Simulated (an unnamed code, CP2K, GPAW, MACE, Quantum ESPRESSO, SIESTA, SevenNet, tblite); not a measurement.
**Other levels on generalised stacking fault on (110) of BePd (80 atoms)**

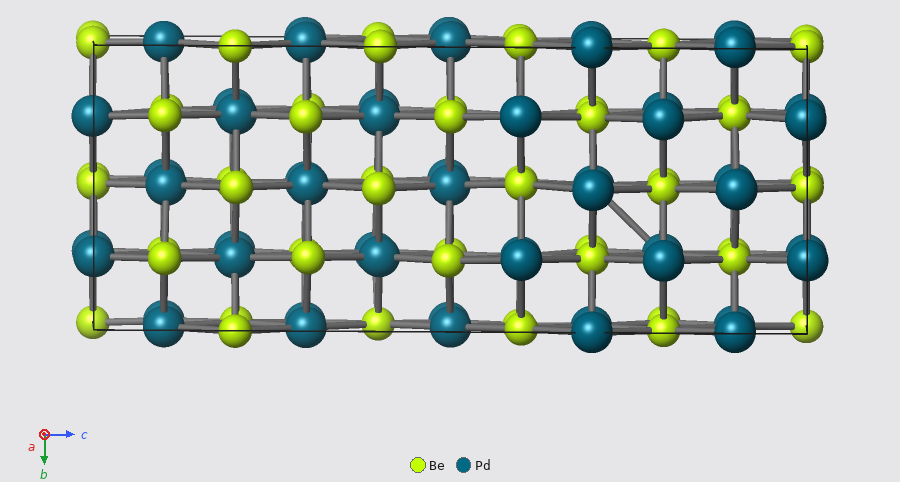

The cell (beryllium green, palladium blue). Bonds to atoms that aren't drawn are left out. Some periodic images of atoms are drawn too.

The cell holds 80 atoms: 40 Be and 40 Pd. Cell: a = 5.626 Å, b = 7.956 Å, c = 20.057 Å, α = 90.0°, β = 82.6°, γ = 90.0°. It derives from BePd (CsCl-type). CsCl-type BePd (a = 2.813 Å), cell with z along [110], 2 x 2 x 5 periods; the third cell vector is tilted by 0.917 of [001] and lengthened by 0 Å, so the cell holds one fault; displaced by a Gaussian of 0.01 Å. Then every atom was moved at random, 0.03 Å r.m.s. a Cartesian component.

Geometry: as built.

The reference, a calculation:

| Quantity | Value |
| --- | --- |
| method | Kohn-Sham DFT, PBE, SSSP efficiency 1.3.0 pseudopotentials, plane waves (Quantum ESPRESSO 7.5); sssp-pbe-1.3.0-efficiency, cutoffs 45/360 Ry, Γ point |
| r.m.s. force component | 0.2691 eV/Å |
| longest force | 0.9497 eV/Å |
| pressure | 6.416 GPa |
| time | 3.2 min on 4 MPI ranks of Intel Xeon Platinum 8259CL at 2.50GHz (Skylake/Cascade Lake), shared host |
| CPU time | 13 min |

Runs, in no order:
A. CP2K PBE, DZVP-UZH, 600/50 Ry, diagonalisation: Kohn-Sham DFT, PBE, GTH-PBE pseudopotentials, Gaussian and plane waves, DZVP-MOLOPT (UZH set), diagonalisation
B. tblite GFN1-xTB: GFN1-xTB tight binding, diagonalisation
C. SIESTA PBE, DZ, shift 0.01 Ry, mesh 300 Ry: Kohn-Sham DFT, PBE, PseudoDojo 0.4.1 norm-conserving pseudopotentials (converted to PSML), numerical atomic orbitals (DZ), diagonalisation
D. GPAW PBE, grid h 0.2 Å: Kohn-Sham DFT, PBE, PAW, finite differences on a real-space grid

In doubt: a PseudoDojo file used here is known to give poor structures and forces (SIESTA), which bears on pressures, cells, forces and phonons.

**Question.** Rank the runs by how far their forces lie from the reference's, least first.

D, A, B, C.

```tsv
run	Δ force, r.m.s. (meV/Å)	share of r.m.s. force (%)
D. GPAW PBE, grid h 0.2 Å	13.2	4.91
A. CP2K PBE, DZVP-UZH, 600/50 Ry, diagonalisation	30.7	11.4
B. tblite GFN1-xTB	91.7	34.1
C. SIESTA PBE, DZ, shift 0.01 Ry, mesh 300 Ry	221	82.0
```

Periodic xTB results under one method name differ between programs and library versions. The electronic-structure runs sample only Γ, in a cell whose shortest periodic width is 6 Å, which is coarse for a cell with partly filled levels.

[Logs are printed without paths, hosts, clocks, repeated set-up lines and the standing remarks that a program may print on its own settings, such as how far it seeks lower states.]

[Hosts, paths, dates, database ids (printed as entryN), source tags and the programs' standing remarks are cut or masked in the printed files.]
